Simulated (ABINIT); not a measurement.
**AlN (P6_3/mmc): G0W0 with ABINIT, start to end**

How does a plane-wave GW calculation on AlN (P6_3/mmc) run from the first input to the gap?

Method: LDA and many-body steps on it, plane waves, in ABINIT 10.8.3.

### Step 1. Starting point

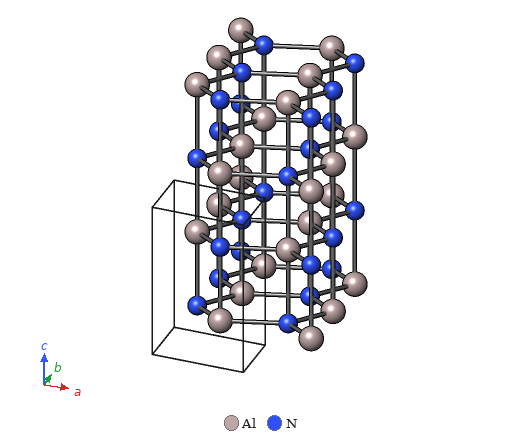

Start, viewed slightly off an axis; aluminium light grey, nitrogen blue. 2×3×2 cells are drawn.

The cell and positions are those that the Materials Project relaxed with its own functionals (PBE, PBE+U or r2SCAN), kept fixed. This is not the form that AlN usually takes at ambient conditions.

### Step 2. Ground state

This step: ABINIT 10.8.3; DFT, LDA, plane waves, norm-conserving pseudopotentials.

The ground-state density comes first.

Contents of run.abi:

```
acell 3*1.0 Angstrom
rprim 
  3.312115741816 -0.000000000004 0.000000000000
  -1.656057870905 2.868376372688 0.000000000000
  0.000000000000 0.000000000000 4.187563000000
ntypat 2
znucl 13 7
natom 4
typat 1 1 2 2
xred 
  0.333333333333 0.666666666667 0.750000000000
  0.666666666667 0.333333333333 0.250000000000
  0.333333333333 0.666666666667 0.250000000000
  0.666666666667 0.333333333333 0.750000000000
pp_dirpath "pseudos"
pseudos "Al.upf, N.upf"
ecut 36
ngkpt 6 6 6
nshiftk 1
shiftk 0 0 0
kptopt 1
chksymbreak 0
nband 14
occopt 1
tolvrs 1e-10
nstep 60
prtwf 0
optforces 0
optstress 0
indata_prefix "in"
outdata_prefix "out"
tmpdata_prefix "tmp"
```

Run with:

```sh
> OMP_NUM_THREADS=1 mpirun -n 4 abinit run.abi > log
```

Numbers of over 12 decimals in the logs are rounded to 6 here.

The log of the run:

```text
.Version 10.8.3 of ABINIT. v10.8.2 released Aug 2026.

 Symmetries : space group P6_3/m m c (#194); Bravais hP (primitive hexag.)
================================================================================
 Values of the parameters that define the memory need of the present run
     intxc =       0    ionmov =       0      iscf =       7    lmnmax =       6
     lnmax =       6     mgfft =      45  mpssoang =       3    mqgrid =    3001
     natom =       4  nloc_mem =       1    nspden =       1   nspinor =       1
    nsppol =       1      nsym =      24    n1xccc =    2501    ntypat =       2
    occopt =       1   xclevel =       1
-    mband =          14        mffmem =           1         mkmem =           7
       mpw =        2800          nfft =       58320          nkpt =          28
================================================================================
  Rough estimation (10% accuracy) of disk space for files :
================================================================================

--------------------------------------------------------------------------------
------------- Echo of variables that govern the present computation ------------
--------------------------------------------------------------------------------
 -outvars: echo values of preprocessed input variables --------
            acell      1.8897261259E+00  1.8897261259E+00  1.8897261259E+00 Bohr

      chksymbreak           0
             ecut      3.60000000E+01 Hartree
-          fftalg         312

              ixc       -1012
              kpt      0.00000000E+00  0.00000000E+00  0.00000000E+00
                       1.66666667E-01  0.00000000E+00  0.00000000E+00
                       3.33333333E-01  0.00000000E+00  0.00000000E+00
                       5.00000000E-01  0.00000000E+00  0.00000000E+00
                       1.66666667E-01  1.66666667E-01  0.00000000E+00
                       3.33333333E-01  1.66666667E-01  0.00000000E+00
                       3.33333333E-01  3.33333333E-01  0.00000000E+00
                       0.00000000E+00  0.00000000E+00  1.66666667E-01
                       1.66666667E-01  0.00000000E+00  1.66666667E-01
   [... 17 further rows ...]
                       3.33333333E-01  1.66666667E-01  5.00000000E-01
                       3.33333333E-01  3.33333333E-01  5.00000000E-01
         kptrlatt        6    0    0      0    6    0      0    0    6
          kptrlen      3.75539499E+01
P           mkmem           7
            natom           4
            nband          14
            ngfft          36      36      45
             nkpt          28
            nstep          60
             nsym          24
           ntypat           2
              occ      2.000000  2.000000  2.000000  2.000000  2.000000  2.000000
                       2.000000  2.000000  0.000000  0.000000  0.000000  0.000000
                       0.000000  0.000000
        optforces           0
        optstress           0
            prtwf           0
            rprim      3.3121157418E+00 -4.0000000000E-12  0.0000000000E+00
[...]
spgroup         194

           tolvrs      1.00000000E-10

             xred      3.3333333333E-01  6.6666666667E-01  7.5000000000E-01
[...]
znucl       13.00000    7.00000

================================================================================

 chkinp: Checking input parameters for consistency.

================================================================================
== DATASET  1 ==================================================================
-   mpi_nproc: 4, omp_nthreads: 1 (-1 if OMP is not activated)

--- !DatasetInfo
iteration_state: {dtset: 1, }
dimensions: {natom: 4, nkpt: 28, mband: 14, nsppol: 1, nspinor: 1, nspden: 1, mpw: 2800, }
cutoff_energies: {ecut:  36.0, pawecutdg:  -1.0, }
electrons: {nelect:   1.60000000E+01, charge:   0.00000000E+00, occopt:   1.00000000E+00, tsmear:   1.00000000E-02, }

 Real(R)+Recip(G) space primitive vectors, cartesian coordinates (Bohr,Bohr^-1):
 R(1)=  6.2589916  0.0000000  0.0000000  G(1)=  0.1597701  0.0922433  0.0000000
 R(2)= -3.1294958  5.4204458  0.0000000  G(2)=  0.0000000  0.1844867  0.0000000
 R(3)=  0.0000000  0.0000000  7.9133472  G(3)=  0.0000000  0.0000000  0.1263688
 Unit cell volume ucvol=  2.6847237E+02 bohr^3
 Angles (23,13,12)=  9.00000000E+01  9.00000000E+01  1.20000000E+02 degrees

 getcut: wavevector=  0.0000  0.0000  0.0000  ngfft=  36  36  45
         ecut(hartree)=     36.000   => boxcut(ratio)=   2.05862

--- Pseudopotential description ------------------------------------------------
- Al Generated using ONCVPSP code by D. R. Hamann
- 13.00000   3.00000  180309                  znucl, zion, pspdat
12 -1012 2 -1 1854                            pspcod,pspxc,lmax,lloc,mmax
     nproj     2     2     2
  pspatm : epsatm=    0.57439143
         --- l  ekb(1:nproj) -->
[...]
pspatm: atomic psp has been read  and splines computed

- N Generated using ONCVPSP code by D. R. Hamann
-  7.00000   5.00000  180309                  znucl, zion, pspdat
12 -1012 1 -1 1058                            pspcod,pspxc,lmax,lloc,mmax
     nproj     2     2     0
  pspatm : epsatm=    5.30777321
         --- l  ekb(1:nproj) -->
[...]
pspatm: atomic psp has been read  and splines computed

   1.88229268E+02                                ecore*ucvol(ha*bohr**3)
--------------------------------------------------------------------------------

_setup2: Arith. and geom. avg. npw (full set) are    2770.097    2770.078

================================================================================

--- !BeginCycle
iteration_state: {dtset: 1, }
solver: {iscf: 7, nstep: 60, nline: 4, wfoptalg: 0, }
tolerances: {tolvrs: 1.00E-10, }

     iter   Etot(hartree)      deltaE(h)  residm     vres2
 ETOT  1  -25.364554650060    -2.536E+01 9.501E-02 9.773E+02
 ETOT  2  -25.433954184157    -6.940E-02 4.963E-02 7.267E+02
 ETOT  3  -25.670472669192    -2.365E-01 2.303E-02 2.857E+00
 ETOT  4  -25.671490715451    -1.018E-03 6.490E-03 6.610E-02
 ETOT  5  -25.671504993483    -1.428E-05 7.510E-03 1.440E-03
 ETOT  6  -25.671505136974    -1.435E-07 7.378E-03 9.892E-05
 ETOT  7  -25.671505175340    -3.837E-08 3.906E-03 1.504E-06
 ETOT  8  -25.671505175913    -5.735E-10 1.571E-03 9.397E-10
 ETOT  9  -25.671505175914    -1.883E-13 4.447E-04 4.426E-11

 At SCF step    9       vres2   =  4.43E-11 < tolvrs=  1.00E-10 =>converged.

--- !ResultsGS
iteration_state: {dtset: 1, }
comment   : Summary of ground state results
lattice_vectors:
- [  6.2589916,  -0.0000000,   0.0000000, ]
- [ -3.1294958,   5.4204458,   0.0000000, ]
- [  0.0000000,   0.0000000,   7.9133472, ]
lattice_lengths: [   6.25899,    6.25899,    7.91335, ]
lattice_angles: [ 90.000,  90.000, 120.000, ] # degrees, (23, 13, 12)
lattice_volume:   2.6847237E+02
convergence: {deltae: -1.883E-13, res2:  4.426E-11, residm:  4.447E-04, diffor:  0.000E+00, }
etotal    :  -2.56715052E+01
entropy   :   0.00000000E+00
fermie    :   2.74842722E-01
cartesian_stress_tensor: null
pressure_GPa: null
xred      :
- [  3.3333E-01,   6.6667E-01,   7.5000E-01, Al]
- [  6.6667E-01,   3.3333E-01,   2.5000E-01, Al]
- [  3.3333E-01,   6.6667E-01,   2.5000E-01,  N]
- [  6.6667E-01,   3.3333E-01,   7.5000E-01,  N]
cartesian_forces: null
force_length_stats: {min: null, max: null, mean: null, }

 Integrated electronic density in atomic spheres:
 ------------------------------------------------
 Atom  Sphere_radius  Integrated_density
[...]
4        2.00000          5.36280081
================================================================================

 ----iterations are completed or convergence reached----

 Mean square residual over all n,k,spin=   32.094E-07; max=  44.470E-05
 reduced coordinates (array xred) for    4 atoms
       0.333333333333      0.666666666667      0.750000000000
       0.666666666667      0.333333333333      0.250000000000
       0.333333333333      0.666666666667      0.250000000000
       0.666666666667      0.333333333333      0.750000000000
 rms dE/dt=  0.0000E+00; max dE/dt=  0.0000E+00; dE/dt below (all hartree)
    1       0.000000000000      0.000000000000      0.000000000000
    2       0.000000000000      0.000000000000      0.000000000000
    3       0.000000000000      0.000000000000      0.000000000000
    4       0.000000000000      0.000000000000      0.000000000000

 cartesian coordinates (angstrom) at end:
    1      2e-12     1.912251     3.140672
    2      1.656058     0.956125     1.046891
    3      2e-12     1.912251     1.046891
    4      1.656058     0.956125     3.140672
 length scales=  1.889726125908  1.889726125908  1.889726125908 bohr
              =  1.000000000000  1.000000000000  1.000000000000 angstroms
 prteigrs : about to open file out_EIG
 Fermi (or HOMO) energy (hartree) =   0.27484   Average Vxc (hartree)=  -0.41157
 Eigenvalues (hartree) for nkpt=  28  k points:
 kpt#   1, nband= 14, wtk=  0.00463, kpt=  0.0000  0.0000  0.0000 (reduced coord)
  -0.33554   -0.19833    0.02160    0.15479    0.15479    0.21596    0.21596    0.27484
   0.39603    0.43142    0.57190    0.57190    0.68118    0.68119
 prteigrs : prtvol=0 or 1, do not print more k-points.

--- !EnergyTerms
iteration_state     : {dtset: 1, }
comment             : Components of total free energy in Hartree
kinetic             :  1.64485010922273E+01
hartree             :  5.55346338320609E+00
xc                  : -8.51495491632122E+00
Ewald energy        : -2.21794904122372E+01
psp_core            :  7.01112252912072E-01
local_psp           : -1.61982292738656E+01
non_local_psp       : -1.48190730183494E+00
total_energy        : -2.56715051759135E+01
total_energy_eV     : -6.98557242857483E+02
band_energy         :  6.22492492155992E-01

== END DATASET(S) ==============================================================
================================================================================

 -outvars: echo values of variables after computation  --------
           etotal     -2.5671505176E+01
            nband          14
             nkpt          28
          spgroup         194
 [... the other variables as echoed above ...]

 Calculation completed.
```

It took 10 s on 4 MPI ranks of Arm Neoverse V1, shared host; peak memory 0.29 GiB; 40 s of CPU time.

This step gave:

| Property | Result |
| --- | --- |
| total energy | -698.5572 eV |
| gap | 3.298 eV |
| k of the valence top | 0, 0, 0 |
| k of the conduction bottom | 0, 0, 0 |
| least direct gap | 3.298 eV |

The gap is direct, at Γ.

(Continued in part 2 of 3.)

[Paths, hosts, dates, memory and timing lines, banners, echoed tables and standing remarks are left out of the program output.]

[Logs are printed without paths, hosts, clocks, repeated set-up lines and the standing remarks that a program may print on its own settings, such as how far it seeks lower states.]

[Runs of the session that timed out or met a known fault of the program may be left out.]

[Hosts, paths, dates, database ids (printed as entryN), source tags and the programs' standing remarks are cut or masked in the printed files.]

[G0W0 gaps are taken among the corrected bands and points alone; a level outside them can change the order at an edge.]

[Where the unnamed code stands beside ABINIT at settings called matched, ABINIT's density can come from a denser mesh and the files from another edition; pairs whose starting gaps differed by over 0.03 eV were left out, so agreement reads better than it is.]
